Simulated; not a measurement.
# Free energy of AlP against volume

AlP, cubic, space group F4̄3m (No. 216). Phonons at six volumes (PBE, Quantum ESPRESSO) give the vibrational free energy that is added to the static energy. Triangles mark the minima; the curves are shifted so that they don't overlap.

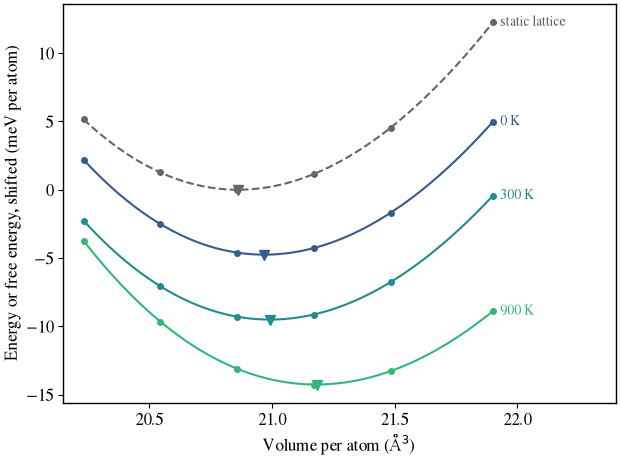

Zero-point vibrations alone move the best volume from 20.86 to 20.97 Å³ per atom, by 0.52 %. At 900 K the minimum lies at 21.18 Å³, 1.0 % above that at 0 K. Where phonons soften on expansion, a larger volume gains entropy, and with temperature that outweighs the elastic cost.

Unless a measurement is named, the values are calculated.

Wall times in the study that this comes from, which may hold more runs than are used here (PBE, AlP, cutoff 40 Ry), on shared hosts:

| program | run | atoms | k-mesh | supercell | hardware | runs | wall time |
| --- | --- | --- | --- | --- | --- | --- | --- |
| Quantum ESPRESSO's pw.x | SCF | 2 | 6×6×6 | – | 8 MPI ranks of Arm Neoverse V2 | 1 | 1.4 s |
| Quantum ESPRESSO's pw.x | cell relaxation | 2 | 8×8×8 | – | 8 MPI ranks of Arm Neoverse V2 | 1 | 5.3 s |
| Quantum ESPRESSO's pw.x | SCF | 2 | 8×8×8 | – | 8 MPI ranks of Arm Neoverse V2 | 6 | 1.8 to 2 s each |
| Quantum ESPRESSO's ph.x | phonons by linear response | 2 | 8×8×8 | – | 8 MPI ranks of Arm Neoverse V2 | 6 | 15 to 17 s each |
| Quantum ESPRESSO's pw.x | SCF | 54 in the unit cell | 2×2×2 | 3×3×3 | 4 MPI ranks of Arm Neoverse V2 | 7 | 9.9 to 12 min each |

Each time is that of one step. Some steps read the files of earlier runs, which need not all be listed here.

[This study's Quantum ESPRESSO runs used version 7.5.]
